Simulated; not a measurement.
**CH$_{5}$AlBF: geometry relaxation**

CH$_{5}$AlBF, computed with RKS PBE0-D4/def2-TZVP.

Figures and captions count atoms from 1; the log counts them from 0 in places.

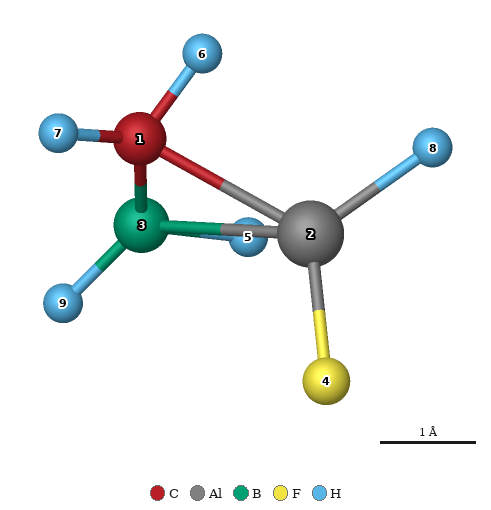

Fig. 1: The starting structure (ball-and-stick view, seen at a tilt; atoms are numbered from 1 in the order of the input). Sticks mark near contacts.

## Input file
```yaml
crystal:
  periodic: [false, false, false]
  atoms:
    - {symbol: C, position_ang: [-0.155955, 0.545478, -0.198522]}
    - {symbol: Al, position_ang: [0.750374, -1.274983, 0.161002]}
    - {symbol: B, position_ang: [-0.097438, 0.446616, 1.283400]}
    - {symbol: F, position_ang: [2.380042, -1.460903, 0.533387]}
    - {symbol: H, position_ang: [-0.327048, -0.704181, 1.766606]}
    - {symbol: H, position_ang: [-0.853684, -0.082778, -0.799026]}
    - {symbol: H, position_ang: [0.196392, 1.431919, -0.749552]}
    - {symbol: H, position_ang: [-0.092103, -2.536225, -0.292469]}
    - {symbol: H, position_ang: [0.387895, 1.231802, 2.066142]}
basis:
  gaussian: {orbitals: def2-TZVP}
hamiltonian: {xc: pbe0, dispersion: d4}
relax: {f_tol: 0.005, max_steps: 200}
```

Machine: 2 threads of Arm Neoverse V1, 23 GiB of memory available, shared host.

Run as:
```bash
dft run in.yaml --threads 2 --pin off --events-out ev --progress --plain --max-ram 4352MiB
```

## The program's output
```
Functional definition: PBE0
  name "PBE0"
  cite "Adamo & Barone, J. Chem. Phys. 110, 6158 (1999) doi:10.1063/1.478522"
  cite "Perdew, Burke & Ernzerhof, Phys. Rev. Lett. 77, 3865 (1996) doi:10.1103/PhysRevLett.77.3865"
  parent pbe
  parameter a = 0.25
  parameter kappa = 0.804
  parameter beta = 0.06672455060314922
  exchange = (1 - a)*pbe_x(kappa = kappa, mu = beta*pi^2/3) + a*exact_x
  correlation = pbe_c(beta = beta)
1004 factors; their error is unknown
mean field evaluation 1: about -11096.6506 eV, gradient 6.0e1 eV
mean field evaluation 2: about -11089.9488 eV, gradient 8.3e1 eV
mean field evaluation 4: about -11104.0933 eV, gradient 4.7e0 eV
mean field evaluation 8: about -11104.1374 eV, gradient 3.4e-2 eV
mean field evaluation 16: about -11104.1549 eV, gradient 1.8e-5 eV
mean field -11104.15493429 eV, -408.0701671687 hartree, gradient 1.8e-5 eV, S^2 0.000000; 0 other end points of the search recorded, 0 dependent functions left out
the calculation of the forces begins
reference -11104.15496880 eV, -408.0701684369 hartree; 19, 19 occupied and 141, 141 virtual orbitals, 1004 factors
relax step   1: F+E_penalty+E_count = -11104.27738436 eV  Δ(F+E_penalty+E_count) = +0.000e0 eV  max|allowed force component| = 8.546e-1 eV/Å  Δτ_max = 0.0000 Å  (27 SCF iters, accepted)
these checks for a lower state are left out or cut short: starts, cluster_reference, orbital_swaps, neighbouring_geometries, increment
1004 factors; their error is unknown
mean field -11104.18746361 eV, -408.0713625992 hartree, gradient 1.9e-5 eV, S^2 0.000000; 0 other end points of the search recorded, 0 dependent functions left out
the calculation of the forces begins
reference -11104.18749803 eV, -408.0713638642 hartree; 19, 19 occupied and 141, 141 virtual orbitals, 1004 factors
relax step   2: F+E_penalty+E_count = -11104.31011083 eV  Δ(F+E_penalty+E_count) = -3.273e-2 eV  max|allowed force component| = 5.287e-1 eV/Å  Δτ_max = 0.0255 Å  (31 SCF iters, accepted)
these checks for a lower state are left out or cut short: starts, cluster_reference, orbital_swaps, neighbouring_geometries, increment
1004 factors; their error is unknown
mean field -11104.19518759 eV, -408.0716464500 hartree, gradient 1.8e-5 eV, S^2 0.000000; 0 other end points of the search recorded, 0 dependent functions left out
the calculation of the forces begins
reference -11104.19522199 eV, -408.0716477141 hartree; 19, 19 occupied and 141, 141 virtual orbitals, 1004 factors
relax step   3: F+E_penalty+E_count = -11104.31804866 eV  Δ(F+E_penalty+E_count) = -7.938e-3 eV  max|allowed force component| = 5.540e-2 eV/Å  Δτ_max = 0.0197 Å  (32 SCF iters, accepted)
these checks for a lower state are left out or cut short: starts, cluster_reference, orbital_swaps, neighbouring_geometries, increment
1004 factors; their error is unknown
mean field evaluation 32: about -11104.1772 eV, gradient 3.5e-1 eV
mean field -11104.19542563 eV, -408.0716551979 hartree, gradient 1.8e-5 eV, S^2 0.000000; 0 other end points of the search recorded, 0 dependent functions left out
the calculation of the forces begins
reference -11104.19546003 eV, -408.0716564619 hartree; 19, 19 occupied and 141, 141 virtual orbitals, 1004 factors
relax step   4: F+E_penalty+E_count = -11104.31830377 eV  Δ(F+E_penalty+E_count) = -2.551e-4 eV  max|allowed force component| = 2.055e-2 eV/Å  Δτ_max = 0.0059 Å  (33 SCF iters, accepted)
these checks for a lower state are left out or cut short: starts, cluster_reference, orbital_swaps, neighbouring_geometries, increment
1004 factors; their error is unknown
mean field -11104.19547893 eV, -408.0716571568 hartree, gradient 1.2e-5 eV, S^2 0.000000; 0 other end points of the search recorded, 0 dependent functions left out
the calculation of the forces begins
reference -11104.19551333 eV, -408.0716584209 hartree; 19, 19 occupied and 141, 141 virtual orbitals, 1004 factors
relax step   5: F+E_penalty+E_count = -11104.31834994 eV  Δ(F+E_penalty+E_count) = -4.616e-5 eV  max|allowed force component| = 1.661e-2 eV/Å  Δτ_max = 0.0019 Å  (24 SCF iters, accepted)
these checks for a lower state are left out or cut short: starts, cluster_reference, orbital_swaps, neighbouring_geometries, increment
1004 factors; their error is unknown
mean field -11104.19552393 eV, -408.0716588105 hartree, gradient 2.1e-5 eV, S^2 0.000000; 0 other end points of the search recorded, 0 dependent functions left out
the calculation of the forces begins
reference -11104.19555834 eV, -408.0716600749 hartree; 19, 19 occupied and 141, 141 virtual orbitals, 1004 factors
relax step   6: F+E_penalty+E_count = -11104.31838091 eV  Δ(F+E_penalty+E_count) = -3.097e-5 eV  max|allowed force component| = 5.157e-3 eV/Å  Δτ_max = 0.0038 Å  (24 SCF iters, accepted)
these checks for a lower state are left out or cut short: starts, cluster_reference, orbital_swaps, neighbouring_geometries, increment
1004 factors; their error is unknown
mean field -11104.19552508 eV, -408.0716588525 hartree, gradient 1.7e-5 eV, S^2 0.000000; 0 other end points of the search recorded, 0 dependent functions left out
the calculation of the forces begins
reference -11104.19555948 eV, -408.0716601168 hartree; 19, 19 occupied and 141, 141 virtual orbitals, 1004 factors
relax step   7: F+E_penalty+E_count = -11104.31838829 eV  Δ(F+E_penalty+E_count) = -7.379e-6 eV  max|allowed force component| = 2.481e-3 eV/Å  Δτ_max = 0.0012 Å  (23 SCF iters, accepted)
1004 factors; their error is unknown
mean field evaluation 64: about -11104.1774 eV, gradient 2.8e-1 eV
```

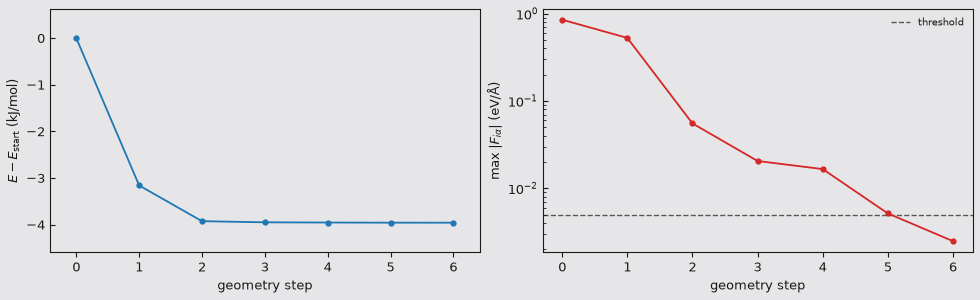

Fig. 2: Progress of the relaxation, step by step (the first geometry is step 0 here and step 1 in the log).

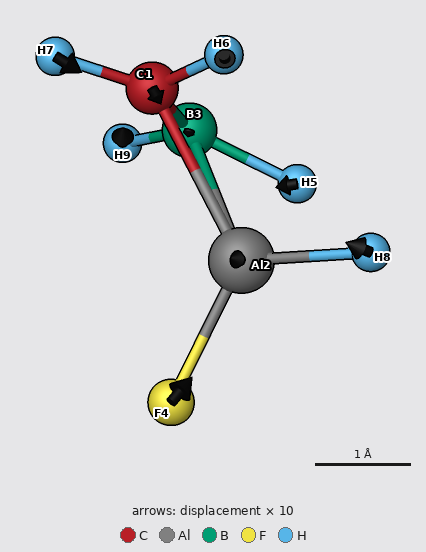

Fig. 3: The starting structure with the displacements as black arrows, magnified 10 times (ball-and-stick view, seen at an oblique angle). The two geometries are laid on each other by the best rigid fit. The largest move after the best rigid fit is that of F4, 0.038 Å. Largest moves by element: F 0.038 Å, H 0.034 Å, C 0.021 Å, Al 0.019 Å, B 0.008 Å. Among the contacts that change: Al2–F4 1.682 → 1.649 Å, C1–Al2 2.065 → 2.040 Å, B3–H9 1.210 → 1.190 Å, B3–H5 1.269 → 1.249 Å. After 6 geometry steps the energy has fallen by 3.96 kJ/mol. Largest force component: 0.85 eV/Å at the start, 0.0025 eV/Å at the end. (Atoms are counted from 1 in the order of the input.)

```
mean field -11104.19552508 eV, -408.0716588525 hartree, gradient 1.7e-5 eV, S^2 0.000000; 1 other end points of the search recorded, 0 dependent functions left out
the calculation of the forces begins
reference -11104.19555948 eV, -408.0716601168 hartree; 19, 19 occupied and 141, 141 virtual orbitals, 1004 factors
Total energy: -11104.31842270 eV, -408.0761752567 hartree
Atom 0 at    -0.147789     0.529930    -0.187549 Å, force     0.000147     0.001866    -0.000032 eV/Å
Atom 1 at     0.756152    -1.268875     0.143569 Å, force     0.001508    -0.002481    -0.000439 eV/Å
Atom 2 at    -0.089937     0.442935     1.282090 Å, force    -0.001768     0.001453     0.000370 eV/Å
Atom 3 at     2.343829    -1.458610     0.546136 Å, force    -0.000859     0.000823    -0.000482 eV/Å
Atom 4 at    -0.310011    -0.686829     1.766592 Å, force     0.000060     0.000848    -0.001087 eV/Å
Atom 5 at    -0.847844    -0.082972    -0.773269 Å, force    -0.000261     0.000260     0.000898 eV/Å
Atom 6 at     0.193276     1.401532    -0.734187 Å, force     0.000450    -0.000669     0.000852 eV/Å
Atom 7 at    -0.084125    -2.513438    -0.312882 Å, force     0.000351    -0.001250     0.000300 eV/Å
Atom 8 at     0.374922     1.233072     2.040467 Å, force     0.000372    -0.000849    -0.000380 eV/Å
Dipole moment:    -0.321193     0.121538    -0.195536 e Å
```

## Trajectory as extended XYZ (Å, eV, eV/Å), 7 frames, from step=1 to step=7
```
9
Properties=species:S:1:pos:R:3:forces:R:3 step=1 energy=-11104.27738
C    -0.1560    0.5455   -0.1985   -0.0230  -0.0184   0.0389
Al    0.7504   -1.2750    0.1610    0.6720  -0.0905   0.0702
B    -0.0974    0.4466    1.2834    0.1345   0.0858  -0.0614
F     2.3800   -1.4609    0.5334   -0.8546   0.0961  -0.1701
H    -0.3270   -0.7042    1.7666    0.0752   0.2767  -0.1520
H    -0.8537   -0.0828   -0.7990    0.2837   0.2859   0.2507
H     0.1964    1.4319   -0.7496   -0.1801  -0.5007   0.2943
H    -0.0921   -2.5362   -0.2925    0.1011   0.1639   0.0547
H     0.3879    1.2318    2.0661   -0.2087  -0.2988  -0.3254
9
Properties=species:S:1:pos:R:3:forces:R:3 step=2 energy=-11104.31011
C    -0.1553    0.5381   -0.1920    0.0126  -0.0446  -0.0256
Al    0.7525   -1.2721    0.1509    0.4593   0.0048   0.1001
B    -0.0920    0.4459    1.2793    0.0507  -0.0318   0.0103
F     2.3618   -1.4607    0.5512   -0.5287   0.0673  -0.1278
H    -0.3110   -0.6964    1.7557    0.0051   0.1077  -0.0175
H    -0.8602   -0.0746   -0.7804    0.1069   0.0743   0.0773
H     0.1951    1.4104   -0.7402   -0.0627  -0.1176   0.0737
H    -0.0844   -2.5215   -0.3022    0.0120   0.0206  -0.0007
H     0.3820    1.2277    2.0487   -0.0552  -0.0807  -0.0897
9
Properties=species:S:1:pos:R:3:forces:R:3 step=3 energy=-11104.31805
C    -0.1499    0.5322   -0.1881    0.0229  -0.0033   0.0321
Al    0.7526   -1.2700    0.1495    0.0554   0.0208  -0.0021
B    -0.0870    0.4445    1.2800   -0.0422  -0.0368   0.0000
F     2.3433   -1.4555    0.5467   -0.0324  -0.0010  -0.0030
H    -0.3131   -0.6867    1.7618    0.0124   0.0003   0.0023
H    -0.8451   -0.0837   -0.7740   -0.0328  -0.0167  -0.0176
H     0.1897    1.4030   -0.7352    0.0178   0.0213  -0.0201
H    -0.0823   -2.5145   -0.3118   -0.0158  -0.0136  -0.0030
H     0.3803    1.2274    2.0421    0.0147   0.0289   0.0114
9
Properties=species:S:1:pos:R:3:forces:R:3 step=4 energy=-11104.31830
C    -0.1497    0.5317   -0.1882    0.0043  -0.0038  -0.0131
Al    0.7542   -1.2690    0.1473   -0.0013   0.0049  -0.0105
B    -0.0891    0.4435    1.2803    0.0015  -0.0130   0.0206
F     2.3420   -1.4561    0.5494    0.0079  -0.0025   0.0020
H    -0.3076   -0.6888    1.7625   -0.0057   0.0080   0.0039
H    -0.8485   -0.0822   -0.7742   -0.0010  -0.0013  -0.0008
H     0.1922    1.4025   -0.7354   -0.0015   0.0027   0.0002
H    -0.0834   -2.5140   -0.3120   -0.0031  -0.0017  -0.0009
H     0.3786    1.2291    2.0412   -0.0010   0.0067  -0.0014
9
Properties=species:S:1:pos:R:3:forces:R:3 step=5 energy=-11104.31835
C    -0.1492    0.5311   -0.1881    0.0016  -0.0020  -0.0101
Al    0.7552   -1.2689    0.1461   -0.0048  -0.0016  -0.0096
B    -0.0888    0.4431    1.2807   -0.0036  -0.0024   0.0166
F     2.3426   -1.4574    0.5493    0.0060  -0.0012   0.0010
H    -0.3082   -0.6883    1.7639   -0.0013   0.0061   0.0007
H    -0.8485   -0.0826   -0.7740    0.0027   0.0007   0.0024
H     0.1917    1.4026   -0.7352   -0.0004  -0.0015   0.0023
H    -0.0839   -2.5135   -0.3127    0.0007   0.0009   0.0005
H     0.3775    1.2306    2.0409   -0.0008   0.0009  -0.0038
9
Properties=species:S:1:pos:R:3:forces:R:3 step=6 energy=-11104.31838
C    -0.1480    0.5301   -0.1875   -0.0002   0.0001  -0.0027
Al    0.7562   -1.2693    0.1441   -0.0045   0.0052  -0.0021
B    -0.0900    0.4435    1.2821    0.0042  -0.0042  -0.0005
F     2.3438   -1.4593    0.5467    0.0008   0.0002   0.0004
H    -0.3092   -0.6866    1.7665   -0.0020  -0.0004   0.0008
H    -0.8475   -0.0834   -0.7733   -0.0001   0.0014   0.0020
H     0.1924    1.4019   -0.7343    0.0012  -0.0021   0.0009
H    -0.0842   -2.5134   -0.3141    0.0019   0.0009   0.0025
H     0.3751    1.2334    2.0406   -0.0014  -0.0011  -0.0015
9
Properties=species:S:1:pos:R:3:forces:R:3 step=7 energy=-11104.31839
C    -0.1478    0.5299   -0.1875    0.0001   0.0019   0.0000
Al    0.7562   -1.2689    0.1436    0.0015  -0.0025  -0.0004
B    -0.0899    0.4429    1.2821   -0.0018   0.0015   0.0004
F     2.3438   -1.4586    0.5461   -0.0009   0.0008  -0.0005
H    -0.3100   -0.6868    1.7666    0.0001   0.0008  -0.0011
H    -0.8478   -0.0830   -0.7733   -0.0003   0.0003   0.0009
H     0.1933    1.4015   -0.7342    0.0004  -0.0007   0.0009
H    -0.0841   -2.5134   -0.3129    0.0004  -0.0013   0.0003
H     0.3749    1.2331    2.0405    0.0004  -0.0008  -0.0004
```

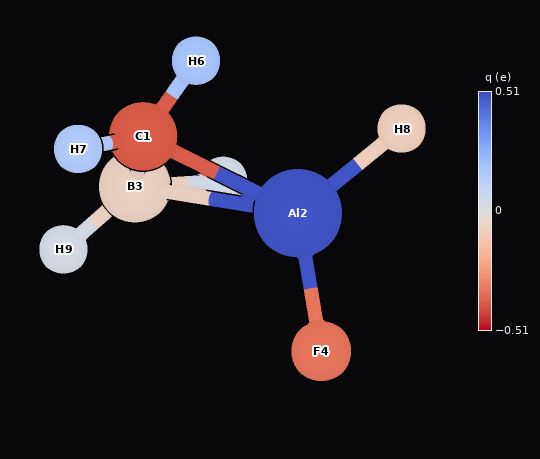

Fig. 4: Mulliken charges, as the colour of each atom (ball-and-stick view, seen at a tilt; atoms are numbered from 1 in the order of the input). By element: C −0.39, Al +0.49, B −0.07, F −0.34 and H −0.08 to +0.18 e.

## Results in brief

| quantity | value |
| --- | --- |
| outcome | converged |
| total energy | −11104.3184 eV |
| mean-field energy | −11104.1956 eV |
| dispersion energy | −0.1229 eV |
| SCF solution under orbital rotations | stable |
| largest force (length of the vector) at the end | 0.003 eV/Å |
| dipole moment | 1.90 D |
| wall time | 26 s (CPU time 49 s) |
| peak memory | 0.32 GiB |
